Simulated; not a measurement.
In doubt: masses and optical values from hybrid runs of this build are listed as unsure, which bears on the screening that GW takes from such a start.

Two G0W0 runs on ZnIn2S4 (Fd-3m).

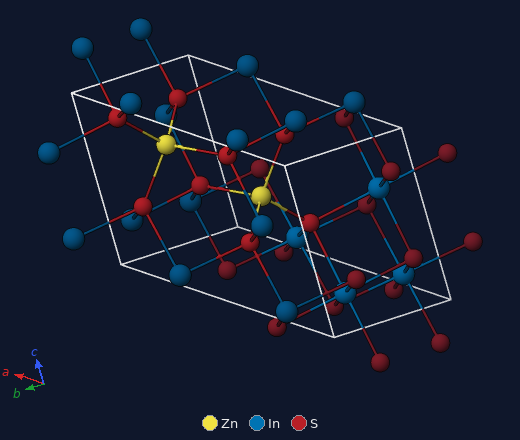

The structure (zinc yellow, indium blue, sulfur red). Some periodic images of atoms are drawn too.

```
Zn In S
1.0
     0.00000    5.29500    5.29500
     5.29500    0.00000    5.29500
     5.29500    5.29500    0.00000
Zn In S
2 4 8
Direct
  0.50000 0.50000 0.50000
  0.75000 0.75000 0.75000
  0.12500 0.12500 0.12500
  0.62500 0.12500 0.12500
  0.12500 0.12500 0.62500
  0.12500 0.62500 0.12500
  0.37104 0.37104 0.37104
  0.36311 0.87896 0.87896
  0.37104 0.37104 0.88689
  0.87896 0.36311 0.87896
  0.88689 0.37104 0.37104
  0.87896 0.87896 0.87896
  0.37104 0.88689 0.37104
  0.87896 0.87896 0.36311
```

Geometry: measured cell, ions relaxed with LDA. The runs that relaxed it are not among those shown.

The first (start HSE06, 4×4×4 mesh, 1494 empty bands, screening to 170 eV, hard PAW files; 1 × NVIDIA GB200 (shared by 2 runs) with 16 threads of Arm Neoverse V2, shared host) gave, on its mesh: starting gap 2.47 eV, G0W0 gap 2.84 eV, RPA ε∞ (mean) 5.39, 5.9 min.

**Question.** The second changes start from HSE06 to PBE0. What does it give?

It gave: starting gap 3.12 eV, G0W0 gap 3.02 eV, RPA ε∞ (mean) 4.93, 5.9 min. The G0W0 gap moves by +0.18 eV, +0.65 eV from the start and −0.47 eV from the correction. Σc changes by −0.09 eV at the valence top and +0.06 eV at the conduction bottom, and Σx − Vxc between them by −0.63 eV.

Limits: not at the basis limit; no spin-orbit coupling.

[Paths, hosts, dates, memory and timing lines, banners, echoed tables and standing remarks are left out of the program output.]

[Logs are printed without paths, hosts, clocks, repeated set-up lines and the standing remarks that a program may print on its own settings, such as how far it seeks lower states.]

[Runs of the session that timed out or met a known fault of the program may be left out.]

[Cells called generated may have been cut or substituted from an entry of the Crystallography Open Database or the Materials Project.]

[Hosts, paths, dates, database ids (printed as entryN), source tags and the programs' standing remarks are cut or masked in the printed files.]
